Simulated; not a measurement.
# Which magnetic order has the lowest energy in AgCrO₂?

AgCrO₂ in the trigonal space group R3̄m, with a = 2.985 Å and c = 18.510 Å. Several collinear patterns were run to self-consistency, and a Heisenberg model was made from the exchange couplings of one of them. Level: PBEsol+U, with U = 3.5 eV on Cr d.

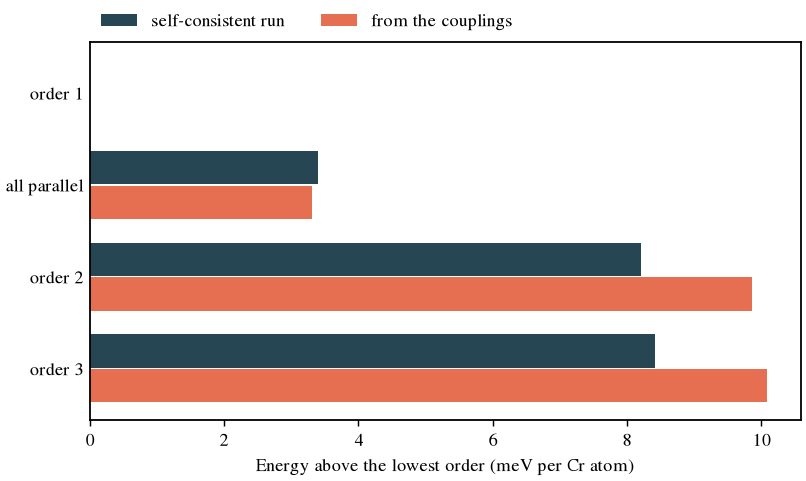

The table tells how many Cr neighbours at a given distance are antiparallel, for the strongest couplings that tell these orders apart (J in meV). Turning one neighbour from parallel to antiparallel adds 2J to the energy per atom. Other couplings, not listed, change the energies by up to 0.67 meV.

| order | of 6 at 2.98 Å (J = 0.93) | of 6 at 5.17 Å (J = 0.10) | of 6 at 6.41 Å (J = −0.13) | of 12 at 7.67 Å (J = −0.05) | self-consistent (meV) | from couplings (meV) |
| --- | --- | --- | --- | --- | --- | --- |
| order 1 | 0 | 0 | 6 | 12 | 0.00 | 0.00 |
| all parallel | 0 | 0 | 0 | 0 | 3.40 | 3.30 |
| order 2 | 4 | 4 | 4 | 8 | 8.21 | 9.85 |
| order 3 | 4 | 4 | 2 | 4 | 8.42 | 10.1 |

Of the four collinear orders, order 1 is lowest, 3.40 meV under the parallel one. Order 3 costs the most, 8.42 meV. Other patterns weren't tried. The couplings, taken from small rotations in the lowest state, give these energies only roughly: they are off by up to 1.67 meV. Whether the real crystal orders in this way isn't compared here.

Values given without a source come from calculations.

Wall times of the underlying runs (PBEsol+U, spin-polarised, CrAgO2, cutoff 420 eV), all on 4 threads of Arm Neoverse V1, shared host:

| run | atoms | k-mesh | wall time |
| --- | --- | --- | --- |
| SCF | 4 | 10×10×10 | 7.1 s |
| SCF | 8 | 10×10×5 | 21 s |
| SCF | 8 | 5×10×10 | 8.8 s |
| SCF | 8 | 10×5×10 | 23 s |
| SCF, exchange couplings and bands, from a saved state | 8 | 5×10×10 | 18 min |

Each time is that of one step. Some steps read the files of earlier runs, which need not all be listed here.
